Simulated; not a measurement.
# Structure of EuFe₂As₂

EuFe₂As₂ in the tetragonal space group I4/mmm, a = 3.931 Å and c = 10.362 Å. This is the relaxed structure, by PBEsol.

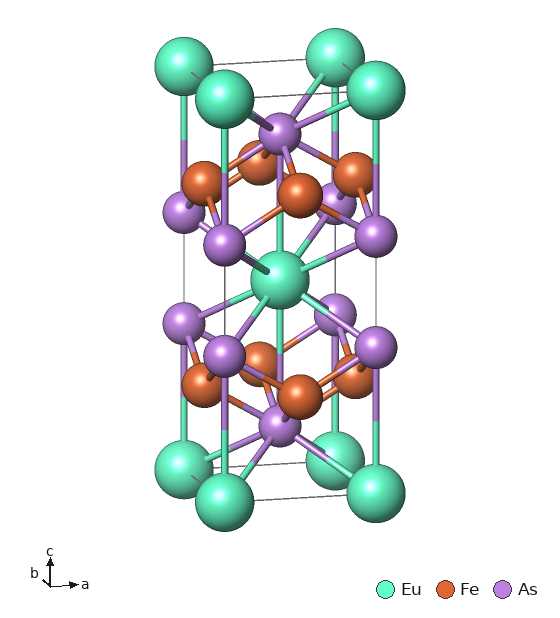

An atom on a face belongs half to this cell, one on an edge a quarter and one at a corner an eighth, since the neighbouring cells share it. That gives:

| element | place | drawn | share of each | atoms |
| --- | --- | --- | --- | --- |
| Eu | at a corner | 8 | 1/8 | 1 |
| Eu | inside | 1 | 1 | 1 |
| Fe | on a face | 8 | 1/2 | 4 |
| As | on an edge | 8 | 1/4 | 2 |
| As | inside | 2 | 1 | 2 |

So the cell holds 2 Eu, 4 Fe and 4 As, which is two formula units of EuFe₂As₂.

Its volume is 160.12 Å³ and the atoms in it weigh 826.99 u, so the density is 826.99 × 1.6605 / 160.12 = 8.58 g/cm³.

The run (cell relaxation, PBEsol, spin-polarised, EuFe2As2, 5 atoms, k-mesh 10×10×10, cutoff 420 eV) took 2.3 min on 8 threads of Arm Neoverse V2, shared host.
